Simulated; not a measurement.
# C₂H₄Cl₂Si: one molecule under many settings, part 2 of 2

Gaussian basis; the settings change from run to run. Earlier steps stand in the parts before.

### 7 revPBE0/x2c-TZVPPall

Set apart from the defaults: a grid of angular degree 47, D3(BJ) dispersion.

The input, in.yaml:

```yaml
crystal:
  periodic: [false, false, false]
  atoms:
    - {symbol: C, position_ang: [-0.176596, 0.830729, 1.338077]}
    - {symbol: C, position_ang: [-0.554907, -0.120243, 0.488455]}
    - {symbol: Si, position_ang: [0.405329, -0.444377, -1.046548]}
    - {symbol: Cl, position_ang: [1.091281, -2.373045, -1.065877]}
    - {symbol: Cl, position_ang: [-0.776009, -0.179106, -2.697198]}
    - {symbol: H, position_ang: [0.703052, 1.442798, 1.157555]}
    - {symbol: H, position_ang: [-0.725833, 1.042212, 2.250846]}
    - {symbol: H, position_ang: [-1.441484, -0.711822, 0.704678]}
    - {symbol: H, position_ang: [1.563665, 0.466553, -1.147087]}
basis:
  gaussian: {orbitals: x2c-TZVPPall, final_grid: {core_spheres: 20, valence_spheres: 16, degree: 47}}
hamiltonian: {xc: {name: revPBE0}, dispersion: d3bj}
output: {forces: true}
```

Run with:

```sh
> dft run in.yaml --threads 4 --pin off --events-out ev --progress --plain --max-ram 10444MiB
```

What it wrote:

```text
Functional definition: revPBE0
  name "revPBE0"
  cite "Zhang & Yang, Phys. Rev. Lett. 80, 890 (1998) doi:10.1103/PhysRevLett.80.890"
  cite "Adamo & Barone, J. Chem. Phys. 110, 6158 (1999) doi:10.1063/1.478522"
  cite "Perdew, Burke & Ernzerhof, Phys. Rev. Lett. 77, 3865 (1996) doi:10.1103/PhysRevLett.77.3865"
  parameter a = 0.25
  parameter kappa = 1.245
  parameter beta = 0.06672455060314922
  exchange = (1 - a)*pbe_x(kappa = kappa, mu = beta*pi^2/3) + a*exact_x
  correlation = pbe_c(beta = beta)
1506 factors; their error is unknown
mean field evaluation 1: about -35149.3766 eV, gradient 4.7e1 eV
mean field evaluation 2: about -35147.3719 eV, gradient 5.2e1 eV
mean field evaluation 4: about -35154.6033 eV, gradient 2.0e0 eV
mean field evaluation 8: about -35154.6074 eV, gradient 2.2e-1 eV
mean field evaluation 16: about -35154.6840 eV, gradient 4.3e-4 eV
mean field -35154.68399428 eV, -1291.9108080890 hartree, gradient 2.4e-5 eV, S^2 0.000000; 0 other end points of the search recorded, 0 dependent functions left out
the calculation of the forces begins
reference -35154.68403085 eV, -1291.9108094332 hartree; 32, 32 occupied and 212, 212 virtual orbitals, 1506 factors
Total energy: -35155.23422533 eV, -1291.9310287072 hartree
Relativity: scalar
Atom 0 at    -0.176596     0.830729     1.338077 Å, force     0.040151     0.102483     0.090558 eV/Å
Atom 1 at    -0.554907    -0.120243     0.488455 Å, force    -0.077471    -0.084051    -0.024202 eV/Å
Atom 2 at     0.405329    -0.444377    -1.046548 Å, force     0.059943     0.054201     0.005394 eV/Å
Atom 3 at     1.091281    -2.373045    -1.065877 Å, force     0.024866    -0.069012     0.004314 eV/Å
Atom 4 at    -0.776009    -0.179106    -2.697198 Å, force    -0.044958     0.013285    -0.056579 eV/Å
Atom 5 at     0.703052     1.442798     1.157555 Å, force    -0.019210    -0.015186     0.001092 eV/Å
Atom 6 at    -0.725833     1.042212     2.250846 Å, force     0.009580    -0.002257    -0.012774 eV/Å
Atom 7 at    -1.441484    -0.711822     0.704678 Å, force     0.023272     0.011133    -0.012014 eV/Å
Atom 8 at     1.563665     0.466553    -1.147087 Å, force    -0.016171    -0.010596     0.004212 eV/Å
Dipole moment:    -0.036223     0.251970     0.380378 e Å
```

Wall time 2.1 s (4 threads of AMD EPYC 9R45, shared host); peak memory 0.8 GiB.

Largest force 0.143 eV/Å, dipole 2.20 D.

### 8 B2PLYP/aug-cc-pVDZ

Set apart from the defaults: multiplicity 3, density fitting with cc-pVTZ-jkfit, a grid of angular degree 11, a point charge of 2.00 e beside it, high accuracy.

Changes to in.yaml since step 7:

```diff
@@ -13,4 +13,6 @@
 basis:
-  gaussian: {orbitals: x2c-TZVPPall, final_grid: {core_spheres: 20, valence_spheres: 16, degree: 47}}
-hamiltonian: {xc: {name: revPBE0}, dispersion: d3bj}
+  gaussian: {orbitals: aug-cc-pVDZ, fitting: {mean_field: cc-pVTZ-jkfit}, final_grid: {core_spheres: 5, valence_spheres: 4, degree: 11}, point_charges: [{charge: 2.00, position_ang: [6.530, -0.768, 0.441]}]}
+magnetization: {spin_polarized: true, initial_magnetization: 2}
+hamiltonian: {xc: {name: B2PLYP}}
+accuracy: high
 output: {forces: true}
```

The command is unchanged.

What it wrote:

```text
Functional definition: B2PLYP
  name "B2PLYP"
  cite "Grimme, J. Chem. Phys. 124, 034108 (2006) doi:10.1063/1.2148954"
  cite "Becke, Phys. Rev. A 38, 3098 (1988) doi:10.1103/PhysRevA.38.3098"
  cite "Lee, Yang & Parr, Phys. Rev. B 37, 785 (1988) doi:10.1103/PhysRevB.37.785"
  parameter a = 0.53
  parameter c = 0.27
  exchange = (1 - a)*b88_x + a*exact_x
  correlation = (1 - c)*lyp_c + c*(mp2_os + mp2_ss)
641 factors; integrals over basis functions are off by at most 2.8e-1 eV
mean field evaluation 1: about -35025.4920 eV, gradient 4.6e1 eV
mean field evaluation 2: about -35025.5074 eV, gradient 4.6e1 eV
mean field evaluation 4: about -35037.7780 eV, gradient 2.1e1 eV
mean field evaluation 8: about -35041.0442 eV, gradient 2.8e-1 eV
mean field evaluation 16: about -35041.0869 eV, gradient 2.8e0 eV
mean field evaluation 32: about -35032.2543 eV, gradient 2.4e1 eV
mean field evaluation 64: about -35037.1034 eV, gradient 4.8e0 eV
mean field -35041.51119197 eV, -1287.7517843156 hartree, gradient 2.5e-8 eV, S^2 2.009575; 2 other end points of the search recorded, 0 dependent functions left out
17 core orbitals not correlated: weight in the atoms' cores, before any rotation towards them, 1.000 or more for the frozen orbitals, at most 0.000 for the correlated occupied ones
reference -35041.51122062 eV, -1287.7517853685 hartree; 16, 14 occupied and 130, 132 virtual orbitals, 641 factors
second order -20.66839671 eV of doubles, -0.00000000 eV of singles
the calculation of the forces begins
Total energy: -35047.09168774 eV, -1287.9568637523 hartree
Atom 0 at    -0.176596     0.830729     1.338077 Å, force     2.592954     7.181369     6.920179 eV/Å
Atom 1 at    -0.554907    -0.120243     0.488455 Å, force    -2.231351    -6.930507    -6.710992 eV/Å
Atom 2 at     0.405329    -0.444377    -1.046548 Å, force    -1.056971     0.585131     0.339165 eV/Å
Atom 3 at     1.091281    -2.373045    -1.065877 Å, force     0.693781    -1.077900    -0.056273 eV/Å
Atom 4 at    -0.776009    -0.179106    -2.697198 Å, force    -0.163444     0.038002    -0.531791 eV/Å
Atom 5 at     0.703052     1.442798     1.157555 Å, force     0.044458     0.200598     0.058126 eV/Å
Atom 6 at    -0.725833     1.042212     2.250846 Å, force     0.062406     0.132613     0.107091 eV/Å
Atom 7 at    -1.441484    -0.711822     0.704678 Å, force    -0.138658    -0.162412    -0.119121 eV/Å
Atom 8 at     1.563665     0.466553    -1.147087 Å, force     0.295830     0.077958     0.037332 eV/Å
Dipole moment:    -0.517511     0.273940     0.280271 e Å
```

Wall time 7 s (4 threads of AMD EPYC 9R45, shared host); peak memory 0.85 GiB.

Largest force 10.305 eV/Å, dipole 3.12 D, ⟨S²⟩ 2.010.

### 9 revPBE/6-31++G**

Changes to in.yaml since step 8:

```diff
@@ -13,6 +13,3 @@
 basis:
-  gaussian: {orbitals: aug-cc-pVDZ, fitting: {mean_field: cc-pVTZ-jkfit}, final_grid: {core_spheres: 5, valence_spheres: 4, degree: 11}, point_charges: [{charge: 2.00, position_ang: [6.530, -0.768, 0.441]}]}
-magnetization: {spin_polarized: true, initial_magnetization: 2}
-hamiltonian: {xc: {name: B2PLYP}}
-accuracy: high
-output: {forces: true}
+  gaussian: {orbitals: "6-31++G**"}
+hamiltonian: {xc: {name: revPBE}}
```

Same command.

What it wrote:

```text
Functional definition: revPBE
  name "revPBE"
  cite "Zhang & Yang, Phys. Rev. Lett. 80, 890 (1998) doi:10.1103/PhysRevLett.80.890"
  cite "Perdew, Burke & Ernzerhof, Phys. Rev. Lett. 77, 3865 (1996) doi:10.1103/PhysRevLett.77.3865"
  parameter kappa = 1.245
  parameter beta = 0.06672455060314922
  exchange = pbe_x(kappa = kappa, mu = beta*pi^2/3)
  correlation = pbe_c(beta = beta)
1345 factors; their error is unknown
mean field evaluation 1: about -35045.7421 eV, gradient 6.2e1 eV
mean field evaluation 2: about -35016.0242 eV, gradient 1.1e2 eV
mean field evaluation 4: about -35056.0020 eV, gradient 9.8e0 eV
mean field evaluation 8: about -35056.2684 eV, gradient 1.7e-1 eV
mean field evaluation 16: about -35056.2067 eV, gradient 1.3e-4 eV
mean field -35056.20667010 eV, -1288.2918331757 hartree, gradient 1.7e-5 eV, S^2 0.000000; 0 other end points of the search recorded, 0 dependent functions left out
reference -35056.20678503 eV, -1288.2918373993 hartree; 32, 32 occupied and 99, 99 virtual orbitals, 1345 factors
Total energy: -35056.20678503 eV, -1288.2918373993 hartree
```

Run time: 0.55 s. Hardware: 4 threads of AMD EPYC 9R45, shared host.

### 10 SVWN5/aug-cc-pVDZ

This run has atoms shaken by 0.15 Å.

The input, in.yaml:

```yaml
crystal:
  periodic: [false, false, false]
  atoms:
    - {symbol: C, position_ang: [0.123620, 0.763786, 1.182298]}
    - {symbol: C, position_ang: [-0.558542, -0.081240, 0.508408]}
    - {symbol: Si, position_ang: [0.454507, -0.415183, -1.071970]}
    - {symbol: Cl, position_ang: [1.107197, -2.273566, -1.173166]}
    - {symbol: Cl, position_ang: [-0.659832, 0.166495, -2.758733]}
    - {symbol: H, position_ang: [0.437488, 1.483400, 1.277747]}
    - {symbol: H, position_ang: [-0.918764, 1.022377, 2.380444]}
    - {symbol: H, position_ang: [-1.525407, -0.846748, 0.839337]}
    - {symbol: H, position_ang: [1.551068, 0.479099, -1.140552]}
basis:
  gaussian: {orbitals: aug-cc-pVDZ}
hamiltonian: {xc: {name: SVWN5}}
output: {forces: true}
```

Same command.

What it wrote:

```text
Functional definition: SVWN5
  name "SVWN5"
  cite "Dirac, Proc. Camb. Phil. Soc. 26, 376 (1930) doi:10.1017/S0305004100016108"
  cite "Slater, Phys. Rev. 81, 385 (1951) doi:10.1103/PhysRev.81.385"
  cite "Vosko, Wilk & Nusair, Can. J. Phys. 58, 1200 (1980) doi:10.1139/p80-159"
  exchange = slater_x
  correlation = vwn5_c
1697 factors; their error is unknown
mean field evaluation 1: about -34909.0653 eV, gradient 7.6e1 eV
mean field evaluation 2: about -34844.2812 eV, gradient 1.5e2 eV
mean field evaluation 4: about -34924.3272 eV, gradient 2.4e1 eV
mean field evaluation 8: about -34925.9640 eV, gradient 1.5e-1 eV
mean field evaluation 16: about -34925.8980 eV, gradient 2.0e-3 eV
mean field -34925.89800246 eV, -1283.5030779664 hartree, gradient 1.5e-5 eV, S^2 0.000000; 0 other end points of the search recorded, 0 dependent functions left out
the calculation of the forces begins
reference -34925.89809668 eV, -1283.5030814289 hartree; 32, 32 occupied and 131, 131 virtual orbitals, 1697 factors
Total energy: -34925.89809668 eV, -1283.5030814289 hartree
Atom 0 at     0.123620     0.763786     1.182298 Å, force   -15.376419   -21.497416     2.853459 eV/Å
Atom 1 at    -0.558542    -0.081240     0.508408 Å, force    -1.844203    -4.739421    -2.550607 eV/Å
Atom 2 at     0.454507    -0.415183    -1.071970 Å, force    -2.615013     1.183164     0.051186 eV/Å
Atom 3 at     1.107197    -2.273566    -1.173166 Å, force     0.594560    -2.006188    -0.211713 eV/Å
Atom 4 at    -0.659832     0.166495    -2.758733 Å, force     0.035581    -0.304427     0.104440 eV/Å
Atom 5 at     0.437488     1.483400     1.277747 Å, force    12.471340    24.474286     2.393133 eV/Å
Atom 6 at    -0.918764     1.022377     2.380444 Å, force     2.641368    -0.404701    -1.976705 eV/Å
Atom 7 at    -1.525407    -0.846748     0.839337 Å, force     2.695272     2.263368    -0.796311 eV/Å
Atom 8 at     1.551068     0.479099    -1.140552 Å, force     1.397514     1.031336     0.133117 eV/Å
Dipole moment:     0.047005     0.049816     0.297858 e Å
```

It took 0.65 s on 4 threads of AMD EPYC 9R45, shared host; peak memory 0.27 GiB.

Largest force 27.573 eV/Å, dipole 1.47 D.

### 11 The runs in one table

```
               level  charge  multiplicity               geometry  functions  energy (eV)    time
 r2SCAN0/aug-cc-pVDZ       0             1                relaxed        163   -35060.878   1.5 s
        SPW92/STO-3G       0             1                 shaken         41   -34527.487  0.15 s
          B97/6-31G*       0             1                 shaken         95   -35057.619   1.6 s
      r2SCAN/cc-pVTZ       0             1                relaxed        218   -35060.360   3.1 s
        wB97X/6-31G*       1             2                relaxed         95   -35051.282   5.5 s
revPBE0/x2c-TZVPPall       0             1                relaxed        244   -35155.234   2.1 s
  B2PLYP/aug-cc-pVDZ       0             3  relaxed, point charge        163   -35047.092     7 s
    revPBE/6-31++G**       0             1                relaxed        131   -35056.207  0.55 s
   SVWN5/aug-cc-pVDZ       0             1                 shaken        163   -34925.898  0.65 s
```

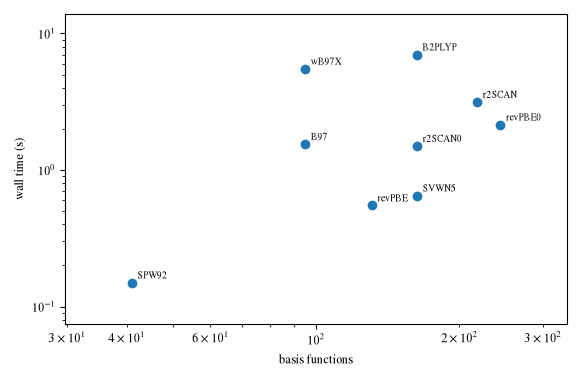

Wall time against the number of basis functions (shared host).

### 12 Summary of results

This closing draws on all 2 parts.

```
                                         quantity                    value
                                             runs                        9
                                         quickest     SPW92/STO-3G, 0.15 s
                                          slowest  B2PLYP/aug-cc-pVDZ, 7 s
spread of total energies, same state and geometry                  99.0 eV
                  dipole, same state and geometry           2.20 to 2.25 D
```

B2PLYP/aug-cc-pVDZ took 47 times as long as SPW92/STO-3G. The jobs differ in tasks and options as well as level. The totals spread over 99 eV; they can't be compared across methods or bases. Some of these runs are scalar-relativistic and others not, which shifts the totals of all-electron atoms past neon by eV; core potentials, where a basis has them, take the core out of the total altogether. At the PBE0-D4/def2-TZVP geometry and in the same state, runs without warnings or point charges leave forces up to 0.24 eV/Å (r2SCAN/cc-pVTZ), against 27.6 eV/Å where the atoms were moved.
